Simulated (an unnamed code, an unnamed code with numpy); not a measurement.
# ZnSe (Stilleite): the band gap under zero-point and thermal motion, part 3 of 4

Aim: by how much do lattice vibrations shift the gap of ZnSe (Stilleite) at 0 K and on heating?

unnamed code; DFT LDA, scalar-relativistic, plane waves, PAW.

So far, gap on the ground-state mesh (eV): step 2 (run at the given cell) 1.03; step 3 (effective masses) 1.03; step 6 (frozen phonon, amplitude 0.29138 amu½ Å) 0.980; step 9 (phonons, k-mesh 8×8×8, q mesh 2×2×2) 1.03. Also highest frequency (cm⁻¹): step 9 236.

## Step 12: Displaced supercell, sign -1

The mirror configuration, which cancels the odd orders.

The input, input.yaml:

```yaml
crystal:
  lattice:
    - [0.0, 5.6676, 5.6676]
    - [5.6676, 0.0, 5.6676]
    - [5.6676, 5.6676, 0.0]
  atoms:
    - { symbol: Zn, position: [-0.005097769, 0.0015671794, -0.0013320692] }
    - { symbol: Zn, position: [0.5025541996, 0.0036869607, -0.0039763365] }
    - { symbol: Zn, position: [0.0022300083, 0.4993351063, -0.0033936174] }
    - { symbol: Zn, position: [0.5094766374, 0.5059786184, 0.0071534948] }
    - { symbol: Zn, position: [0.0132202808, -0.0101562777, 0.4922855906] }
    - { symbol: Zn, position: [0.5026042144, 0.003692509, 0.5030750834] }
    - { symbol: Zn, position: [0.0005609696, 0.5006088784, 0.4951699154] }
    - { symbol: Zn, position: [0.492642005, 0.4954991479, 0.4979107959] }
    - { symbol: Se, position: [0.3659622755, 0.3828242194, 0.3764318779] }
    - { symbol: Se, position: [0.8758576397, 0.3663880825, 0.3775312182] }
    - { symbol: Se, position: [0.3840539152, 0.8668751792, 0.3734797312] }
    - { symbol: Se, position: [0.8753551682, 0.8791040948, 0.3752222785] }
    - { symbol: Se, position: [0.3681368908, 0.3808324478, 0.8864246306] }
    - { symbol: Se, position: [0.8616596997, 0.3762718108, 0.877502764] }
    - { symbol: Se, position: [0.3757861703, 0.8798650861, 0.8722788402] }
    - { symbol: Se, position: [0.8781283084, 0.8676634635, 0.8719800481] }
kpoints:
  mp_grid: { grid: [3, 3, 3] }
hamiltonian:
  xc: lda
scf:
  occupations: { method: gaussian, width: 0.01 }
  n_extra_bands: 8
output:
  stress: true
  eigenvalues: true
  eigenstates: { kpoints: [[0.0, 0.0, 0.0], [0.0, 0.0, 0.0]] }
```

Run with:

```
dft run input.yaml --threads 8 --pin off --max-ram 16384MiB --backend cpu --events-out ev --progress --plain --runs-dir out
```

Numbers of over 12 decimals in the logs are rounded to 6 here.

Log:

```text
[...]
Crystal: 16 atoms, lattice volume = 364.106 Å³
Basis set: ecut = 420 eV, 7119 PW (Γ)
Bands: 120, of which v1, the nominal top of the filled ones, is band 112 counted from 1 (111 counted from 0)
Symmetry: 1 space group operations
[...]
k-points: 14 of 27 (time reversal used)
[...]
k-point 0: bands = [... 108 lower, 5.6826, 6.4304, 6.4664, 6.4992, 7.4780, 8.7492, 8.7838, 8.8015, ... 4 higher]
  k-point 1: bands = [... 108 lower, 5.7490, 5.8103, 6.1812, 6.2302, 8.7879, 8.9107, 9.6297, 9.7005, ... 4 higher]
  k-point 2: bands = [... 108 lower, 5.7451, 5.8280, 6.1845, 6.2502, 8.8035, 8.9374, 9.6806, 9.7084, ... 4 higher]
  k-point 13: bands = [... 108 lower, 5.1951, 5.2783, 5.3657, 6.1150, 9.8154, 10.0416, 10.0892, 10.2142, ... 4 higher]
[key lines of the parts left out:]
SCF converged after 9 iterations
Free energy (F): -69046.320387 eV
Fermi energy:    6.988601 eV
P = ⅓ Tr σ = -3.1709 GPa (-31.709 kbar)
```

Run time: 16 s. Hardware: 8 threads of Arm Neoverse V2, shared host; peak memory 2 GiB.

This step gave:

* free energy: -69046.3204 eV
* pressure: -3.171 GPa
* energy per atom: -4315.3950 eV

From the run's Fermi level; bands 1 to 112 are filled. Levels at the listed points:

```tsv
k1	k2	k3	band 110 (eV)	band 111 (eV)	band 112 (eV)	band 113 (eV)	band 114 (eV)	band 115 (eV)
0	0	0	-0.5582	-0.5222	-0.4894	0.4894	1.761	1.795
0	0	0	-0.5582	-0.5222	-0.4894	0.4894	1.761	1.795
```

The run ends at a pressure of -3.17 GPa.

## Step 13: The gap's renormalisation, supercell 2×2×2, supercell k mesh 3×3×3

Each thermal configuration displaces all atoms of the supercell along all modes at once, with r.m.s. amplitudes and random signs, and is paired with its mirror image. A pair's edges are averaged and taken against the cell at rest. The pairs give the spread. Only the first pair of displaced runs is shown.

This step: DFT LDA, scalar-relativistic, plane waves, PAW (unnamed code with numpy post-processing).

Numbers from this step:

| Property | Result |
| --- | --- |
| gap at rest | 1.029 eV |
| modes left out | 0 |
| atoms | 16 |
| zero point renormalisation | -17 meV |
| Fröhlich term left out | -26.9 meV at 0 K: isotropic Froehlich term of the waves longer than the supercell, not in the shifts above |

Fixed cell; edges from the mean electrostatic potential; means over the degenerate sets; no Froehlich term for waves longer than the supercell; rows above 0 K are left out, by a rule for cells under 30 atoms. Renormalisation, by row:

```tsv
T (K)	pairs of lines	gap shift (meV)	standard error (meV)	valence edge (meV)	conduction edge (meV)	potential energy (meV/atom)	harmonic value (meV/atom)	pressure change (GPa)
0	6	-17	1.1	7.4	-9.5	13.36	13.37	0.18
```

## Step 14: Phonons, k-mesh 9×9×9, q mesh 3×3×3

This step: DFT LDA, scalar-relativistic, plane waves, PAW (unnamed code).

System of this step: ZnSe (Stilleite). Symmetry: F-43m, No. 216, cubic system. Conventional cell: a = 5.668 Å, b = 5.668 Å, c = 5.668 Å, α = 90.00°, β = 90.00°, γ = 90.00°. Nearest to Zn lie 4 Se at 2.45 Å. Nearest to Se lie 4 Zn at 2.45 Å. Farther neighbours and most contacts between anions are not listed.

The input, input.yaml:

```yaml
crystal:
  lattice:
    - [0.0, 2.8338, 2.8338]
    - [2.8338, 0.0, 2.8338]
    - [2.8338, 2.8338, 0.0]
  atoms:
    - { symbol: Zn, position: [0.0, 0.0, 0.0] }
    - { symbol: Se, position: [0.75, 0.75, 0.75] }
kpoints:
  mp_grid: { grid: [9, 9, 9] }
hamiltonian:
  xc: lda
scf:
  occupations: { method: fixed }
output:
  eigenvalues: true
phonons:
  method: dfpt
  qmesh: [3, 3, 3]
  temperatures: { t_max: 1000, t_step: 50 }
  qpath:
    path:
      - [[0.0, 0.0, 0.0], [-0.5, -0.5, 0.0], [-0.375, -0.375, 0.25]]
      - [[-0.375, 0.0, 0.375], [0.0, 0.0, 0.0], [0.0, 0.0, 0.5], [-0.5, -0.25, 0.25], [-0.5, -0.5, 0.0]]
    npoints: 10
```

Log:

```text
[...]
Crystal: 2 atoms, lattice volume = 45.513 Å³
Basis set: ecut = 420 eV, 893 PW (Γ), exchange–correlation on 54×54×54 points (8 copies of the dense FFT grid, shifted against one another)
Bands: 18, of which v1, the nominal top of the filled ones, is band 14 counted from 1 (13 counted from 0)
Symmetry: 24 space group operations
k-points: 35 of 729 (time reversal used)
[...]
optical modes at Γ + LO–TO along q̂ = [0.0000, 1.0000, 0.0000]:
      ω (cm⁻¹)  modes    IR ((D/Å)²/amu)
        198.57      2             5.4630
        236.70      1             2.7315
  optical modes at Γ + LO–TO along q̂ = [0.0000, 0.0000, 1.0000]:
      ω (cm⁻¹)  modes    IR ((D/Å)²/amu)
        198.57      2             5.4630
        236.70      1             2.7315
--- Phonons (arbitrary-q DFPT): 4 irreducible q on the 3×3×3 mesh ---
[...]
interpolated dispersion: 63 rows × 6 modes
[...]
[key lines of the parts left out:]
SCF converged after 8 iterations
Free energy (F): -8630.824443 eV
Fermi energy:    6.453313 eV
```

The job ended after 44 s (8 threads; peak memory 1.3 GiB; 5.2 min of CPU time).

LO-TO term included. Phonon branches along the path, in cm⁻¹:

```tsv
point	branch 1	branch 2	branch 3	branch 4	branch 5	branch 6
Γ	0	0	0	199	199	237
X	78	78	189	192	198	198
U	75	93	171	184	197	211
jump to K	75	93	171	184	197	211
Γ	0	0	0	199	199	237
L	62	62	168	197	197	202
W	85	88	173	177	204	208
X	78	78	189	192	198	198
```

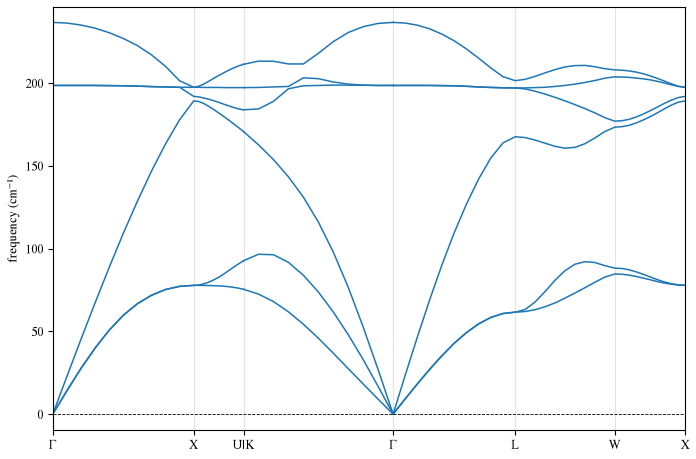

Phonon branches along the path.

The highest branch reaches 237 cm⁻¹ on this path, at Γ. No branch goes imaginary on this path.

## Step 15: Reference at rest, 54 atoms

System of this step: ZnSe (Stilleite). The cell holds 54 atoms: 27 Zn and 27 Se. Cell: a = 12.023 Å, b = 12.023 Å, c = 12.023 Å, α = 60.0°, β = 60.0°, γ = 60.0°. It derives from ZnSe, repeated 3×3×3.

The input, input.yaml:

```yaml
crystal:
  lattice:
    - [0.0, 8.5014, 8.5014]
    - [8.5014, 0.0, 8.5014]
    - [8.5014, 8.5014, 0.0]
  atoms:
    - { symbol: Zn, position: [0.0, 0.0, 0.0] }
    - { symbol: Zn, position: [0.3333333333, 0.0, 0.0] }
    - { symbol: Zn, position: [0.6666666667, 0.0, 0.0] }
    - { symbol: Zn, position: [0.0, 0.3333333333, 0.0] }
    - { symbol: Zn, position: [0.3333333333, 0.3333333333, 0.0] }
    - { symbol: Zn, position: [0.6666666667, 0.3333333333, 0.0] }
    - { symbol: Zn, position: [0.0, 0.6666666667, 0.0] }
    - { symbol: Zn, position: [0.3333333333, 0.6666666667, 0.0] }
    - { symbol: Zn, position: [0.6666666667, 0.6666666667, 0.0] }
    - { symbol: Zn, position: [0.0, 0.0, 0.3333333333] }
    - { symbol: Zn, position: [0.3333333333, 0.0, 0.3333333333] }
    - { symbol: Zn, position: [0.6666666667, 0.0, 0.3333333333] }
    - { symbol: Zn, position: [0.0, 0.3333333333, 0.3333333333] }
    - { symbol: Zn, position: [0.3333333333, 0.3333333333, 0.3333333333] }
    - { symbol: Zn, position: [0.6666666667, 0.3333333333, 0.3333333333] }
    - { symbol: Zn, position: [0.0, 0.6666666667, 0.3333333333] }
    - { symbol: Zn, position: [0.3333333333, 0.6666666667, 0.3333333333] }
    - { symbol: Zn, position: [0.6666666667, 0.6666666667, 0.3333333333] }
    - { symbol: Zn, position: [0.0, 0.0, 0.6666666667] }
    - { symbol: Zn, position: [0.3333333333, 0.0, 0.6666666667] }
    - { symbol: Zn, position: [0.6666666667, 0.0, 0.6666666667] }
    - { symbol: Zn, position: [0.0, 0.3333333333, 0.6666666667] }
    - { symbol: Zn, position: [0.3333333333, 0.3333333333, 0.6666666667] }
    - { symbol: Zn, position: [0.6666666667, 0.3333333333, 0.6666666667] }
    - { symbol: Zn, position: [0.0, 0.6666666667, 0.6666666667] }
    - { symbol: Zn, position: [0.3333333333, 0.6666666667, 0.6666666667] }
    - { symbol: Zn, position: [0.6666666667, 0.6666666667, 0.6666666667] }
    - { symbol: Se, position: [0.25, 0.25, 0.25] }
    - { symbol: Se, position: [0.5833333333, 0.25, 0.25] }
    - { symbol: Se, position: [0.9166666667, 0.25, 0.25] }
    - { symbol: Se, position: [0.25, 0.5833333333, 0.25] }
    - { symbol: Se, position: [0.5833333333, 0.5833333333, 0.25] }
    - { symbol: Se, position: [0.9166666667, 0.5833333333, 0.25] }
    - { symbol: Se, position: [0.25, 0.9166666667, 0.25] }
    - { symbol: Se, position: [0.5833333333, 0.9166666667, 0.25] }
    - { symbol: Se, position: [0.9166666667, 0.9166666667, 0.25] }
    - { symbol: Se, position: [0.25, 0.25, 0.5833333333] }
    - { symbol: Se, position: [0.5833333333, 0.25, 0.5833333333] }
    - { symbol: Se, position: [0.9166666667, 0.25, 0.5833333333] }
    - { symbol: Se, position: [0.25, 0.5833333333, 0.5833333333] }
    - { symbol: Se, position: [0.5833333333, 0.5833333333, 0.5833333333] }
    - { symbol: Se, position: [0.9166666667, 0.5833333333, 0.5833333333] }
    - { symbol: Se, position: [0.25, 0.9166666667, 0.5833333333] }
    - { symbol: Se, position: [0.5833333333, 0.9166666667, 0.5833333333] }
    - { symbol: Se, position: [0.9166666667, 0.9166666667, 0.5833333333] }
    - { symbol: Se, position: [0.25, 0.25, 0.9166666667] }
    - { symbol: Se, position: [0.5833333333, 0.25, 0.9166666667] }
    - { symbol: Se, position: [0.9166666667, 0.25, 0.9166666667] }
    - { symbol: Se, position: [0.25, 0.5833333333, 0.9166666667] }
    - { symbol: Se, position: [0.5833333333, 0.5833333333, 0.9166666667] }
    - { symbol: Se, position: [0.9166666667, 0.5833333333, 0.9166666667] }
    - { symbol: Se, position: [0.25, 0.9166666667, 0.9166666667] }
    - { symbol: Se, position: [0.5833333333, 0.9166666667, 0.9166666667] }
    - { symbol: Se, position: [0.9166666667, 0.9166666667, 0.9166666667] }
kpoints:
  mp_grid: { grid: [2, 2, 2] }
hamiltonian:
  xc: lda
scf:
  occupations: { method: gaussian, width: 0.01 }
  n_extra_bands: 13
output:
  stress: true
  eigenvalues: true
  eigenstates: { kpoints: [[0.0, 0.0, 0.0], [0.0, 0.0, 0.0]] }
```

Log:

```text
[...]
Crystal: 54 atoms, lattice volume = 1228.857 Å³
Basis set: ecut = 420 eV, 23973 PW (Γ)
Bands: 391, of which v1, the nominal top of the filled ones, is band 378 counted from 1 (377 counted from 0)
Symmetry: 648 space group operations
[...]
k-points: 3 of 8
[...]
-0.000000      -3.373422      -0.000000
       -0.000000       0.000000      -3.373422
  P = ⅓ Tr σ = -3.3734 GPa (-33.734 kbar)
--- Band table (eV) ---
  k-point 0: bands = [... 374 lower, 5.7723, 6.4577, 6.4577, 6.4577, 7.4870, 8.9471, 8.9471, 8.9471, ... 9 higher]
  k-point 1: bands = [... 374 lower, 6.2025, 6.2025, 6.2025, 6.2025, 8.8098, 8.8143, 8.8143, 9.7725, ... 9 higher]
  k-point 2: bands = [... 374 lower, 6.0722, 6.0722, 6.0722, 6.0722, 9.2688, 9.5652, 9.5652, 9.7816, ... 9 higher]
[key lines of the parts left out:]
SCF converged after 8 iterations
Free energy (F): -233032.078743 eV
Fermi energy:    6.972391 eV
```

Wall time 58 s (8 threads); peak memory 6.6 GiB; 7 min of CPU time.

From the run's Fermi level; bands 1 to 378 are filled. Levels at the listed points:

```tsv
k1	k2	k3	band 376 (eV)	band 377 (eV)	band 378 (eV)	band 379 (eV)	band 380 (eV)	band 381 (eV)
0	0	0	-0.5147	-0.5147	-0.5147	0.5146	1.975	1.975
0	0	0	-0.5147	-0.5147	-0.5147	0.5146	1.975	1.975
```

The run ends at a pressure of -3.37 GPa.

## Step 16: The gap's renormalisation, supercell 3×3×3, supercell k mesh 2×2×2

This step: DFT LDA, scalar-relativistic, plane waves, PAW (unnamed code with numpy post-processing).

Numbers from this step:

```yaml
atoms: 54
zero_point_renormalisation: -15.3 meV
froehlich_term_left_out: -25.8 meV at 0 K: isotropic Froehlich term of the waves longer than the supercell, not in the shifts above
```

## Step 17: Another volume, V/V0 0.985

A slightly different volume, for the modes' and the gap's change with it.

This step: DFT LDA, scalar-relativistic, plane waves, PAW (unnamed code).

System of this step: ZnSe (Stilleite). It takes space group F-43m (No. 216, cubic). The conventional cell has a = 5.639 Å, b = 5.639 Å, c = 5.639 Å, α = 90.00°, β = 90.00°, γ = 90.00°. Nearest to Zn lie 4 Se at 2.44 Å. Nearest to Se lie 4 Zn at 2.44 Å. Farther neighbours and most contacts between anions are not listed.

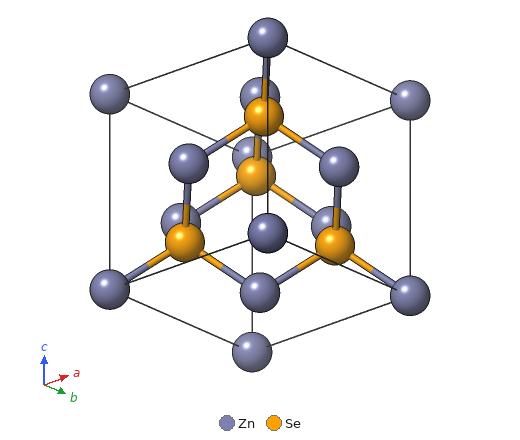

The cell of this step (zinc blue, selenium orange). Bonds to atoms that aren't drawn are left out. Some periodic images of atoms are drawn too.

The input, input.yaml:

```yaml
crystal:
  lattice:
    - [0.0, 2.8195595587, 2.8195595587]
    - [2.8195595587, 0.0, 2.8195595587]
    - [2.8195595587, 2.8195595587, 0.0]
  atoms:
    - { symbol: Zn, position: [0.0, 0.0, 0.0] }
    - { symbol: Se, position: [0.75, 0.75, 0.75] }
kpoints:
  mp_grid: { grid: [9, 9, 9] }
hamiltonian:
  xc: lda
scf:
  occupations: { method: fixed }
output:
  forces: true
  stress: true
  eigenvalues: true
```

Log:

```text
[...]
Crystal: 2 atoms, lattice volume = 44.831 Å³
Basis set: ecut = 420 eV, 893 PW (Γ)
Bands: 18, of which v1, the nominal top of the filled ones, is band 14 counted from 1 (13 counted from 0)
Symmetry: 24 space group operations
[...]
k-points: 35 of 729 (time reversal used)
[...]
SCF iter   1: F=—  HF=-8630.839642 eV  |F-HF|=—  |Δ(HF+E_count)|=         —  Δρ=5.39e-3  dr2=7.76e-3  ethr=1.77e-3  ⟨swp⟩=4.9  Hψ=2896  notcnv=0  defer=60
[...]
SCF iter   6: F=-8630.837069 eV  HF=-8630.837069 eV  |F-HF|=3.54e-8  |Δ(HF+E_count)|=   6.73e-8  Δρ=5.87e-6  dr2=1.06e-8  ethr=3.57e-10  ⟨swp⟩=6.8  Hψ=3053  notcnv=0
SCF 1 converged in 6 iterations: F = -8630.837069 eV  dr2 = 1.06e-8
[...]
SCF converged after 6 iterations
Free energy (F): -8630.837069 eV
[...]
Internal energy: -8630.837069 eV  (E = F + TS)
E sigma→0 (E₀):  -8630.837069 eV
Fermi energy:    6.661895 eV
[...]
--- Stress (GPa, compression-positive) ---
       -2.521650      -0.000000      -0.000000
       -0.000000      -2.521650       0.000000
       -0.000000       0.000000      -2.521650
  P = ⅓ Tr σ = -2.5217 GPa (-25.217 kbar)
--- Band table (eV; the first three rows and the last of 35) ---
  k-point 0: bands = [... 10 lower, 0.3227, 6.6619, 6.6619, 6.6619, 7.7546, 12.3748, 12.3748, 12.3748]
  k-point 1: bands = [... 10 lower, 0.3214, 5.4697, 6.5347, 6.5347, 8.6781, 12.2857, 12.5860, 12.5860]
  k-point 2: bands = [... 10 lower, 0.3215, 3.8842, 6.2458, 6.2458, 9.2422, 12.8207, 12.9598, 12.9598]
  k-point 34: bands = [... 10 lower, 0.6044, 1.8658, 3.6730, 4.2139, 11.8030, 12.0356, 13.3265, 14.9707]
```

The job ended after 0.59 s (8 threads; peak memory 0.35 GiB).

This step gave:

```
free energy                         : -8630.8371 eV
pressure                            : -2.522 GPa
energy per atom                     : -4315.4185 eV
volume per atom                     : 22.42 Å³/atom
gap on the ground-state mesh        : 1.093 eV
direct gap on the ground-state mesh : 1.093 eV
```

The run ends at a pressure of -2.52 GPa.

## Step 18: Band edges at this volume, V/V0 0.985

input.yaml, the sections that differ from step 17:

```yaml
scf:
  occupations: { method: gaussian, width: 0.01 }
  n_extra_bands: 8
output:
  eigenvalues: true
  eigenstates: { kpoints: [[0.0, 0.0, 0.0], [0.0, 0.0, 0.0]] }
checkpoint:
  read: start.run
  write: ck
  compress: false
  write_wavefunctions: false
  write_every: 100000
# crystal, kpoints, hamiltonian: as in step 17
```

Log:

```text
[...]
Crystal: 2 atoms, lattice volume = 44.831 Å³
Basis set: ecut = 420 eV, 893 PW (Γ)
Bands: 22, of which v1, the nominal top of the filled ones, is band 14 counted from 1 (13 counted from 0)
Symmetry: 24 space group operations
[...]
k-points: 35 of 729 (time reversal used)
[...]
SCF iter   2: F=-8630.837069 eV  HF=-8630.837069 eV  |F-HF|=4.09e-10  |Δ(HF+E_count)|=   1.80e-8  Δρ=2.97e-6  dr2=1.76e-9  ethr=3.56e-11  ⟨swp⟩=3.7  Hψ=2061  notcnv=0
SCF 1 converged in 2 iterations: F = -8630.837069 eV  dr2 = 1.76e-9
[...]
SCF converged after 2 iterations
Free energy (F): -8630.837069 eV
[...]
Internal energy: -8630.837069 eV  (E = F + TS)
E sigma→0 (E₀):  -8630.837069 eV
Fermi energy:    7.208226 eV
[...]
--- Band table (eV; the first three rows and the last of 35) ---
  k-point 0: bands = [... 10 lower, 0.3226, 6.6618, 6.6618, 6.6618, 7.7545, 12.3748, 12.3748, 12.3748, ... 4 higher]
  k-point 1: bands = [... 10 lower, 0.3214, 5.4696, 6.5346, 6.5346, 8.6781, 12.2856, 12.5860, 12.5860, ... 4 higher]
  k-point 2: bands = [... 10 lower, 0.3214, 3.8841, 6.2457, 6.2457, 9.2421, 12.8206, 12.9598, 12.9598, ... 4 higher]
  k-point 34: bands = [... 10 lower, 0.6044, 1.8657, 3.6729, 4.2139, 11.8029, 12.0356, 13.3265, 14.9707, ... 4 higher]
```

Wall time 0.66 s (8 threads); peak memory 0.38 GiB.

From the run's Fermi level; bands 1 to 14 are filled. Levels at the listed points:

```tsv
k1	k2	k3	band 12 (eV)	band 13 (eV)	band 14 (eV)	band 15 (eV)	band 16 (eV)	band 17 (eV)
0	0	0	-0.5464	-0.5464	-0.5464	0.5463	5.167	5.167
0	0	0	-0.5464	-0.5464	-0.5464	0.5463	5.167	5.167
```

## Step 19: Phonons, k-mesh 9×9×9, q mesh 3×3×3 (run 2)

input.yaml, the sections that differ from step 18:

```yaml
scf:
  occupations: { method: fixed }
output:
  eigenvalues: true
phonons:
  method: dfpt
  qmesh: [3, 3, 3]
  temperatures: { t_max: 1000, t_step: 50 }
  qpath:
    path:
      - [[0.0, 0.0, 0.0], [-0.5, -0.5, 0.0], [-0.375, -0.375, 0.25]]
      - [[-0.375, 0.0, 0.375], [0.0, 0.0, 0.0], [0.0, 0.0, 0.5], [-0.5, -0.25, 0.25], [-0.5, -0.5, 0.0]]
    npoints: 10
# crystal, kpoints, hamiltonian: as in step 18
# checkpoint: removed
```

Log:

```text
[...]
Crystal: 2 atoms, lattice volume = 44.831 Å³
Basis set: ecut = 420 eV, 893 PW (Γ), exchange–correlation on 54×54×54 points (8 copies of the dense FFT grid, shifted against one another)
Bands: 18, of which v1, the nominal top of the filled ones, is band 14 counted from 1 (13 counted from 0)
Symmetry: 24 space group operations
k-points: 35 of 729 (time reversal used)
[...]
optical modes at Γ + LO–TO along q̂ = [0.0000, 1.0000, 0.0000]:
      ω (cm⁻¹)  modes    IR ((D/Å)²/amu)
        203.93      2             5.3367
        241.21      1             2.6684
  optical modes at Γ + LO–TO along q̂ = [0.0000, 0.0000, 1.0000]:
      ω (cm⁻¹)  modes    IR ((D/Å)²/amu)
        203.93      2             5.3367
        241.21      1             2.6684
--- Phonons (arbitrary-q DFPT): 4 irreducible q on the 3×3×3 mesh ---
[...]
interpolated dispersion: 63 rows × 6 modes
[...]
[key lines of the parts left out:]
SCF converged after 9 iterations
Free energy (F): -8630.837068 eV
Fermi energy:    6.661823 eV
```

Wall time 45 s (8 threads); peak memory 1.3 GiB.

(Continued in part 4 of 4.)

[Launcher and loader lines and one remark on files are left out of these logs.]

[Logs are printed without paths, hosts, clocks, repeated set-up lines and the standing remarks that a program may print on its own settings, such as how far it seeks lower states.]

[Hosts, paths, dates, database ids (printed as entryN), source tags and the programs' standing remarks are cut or masked in the printed files.]
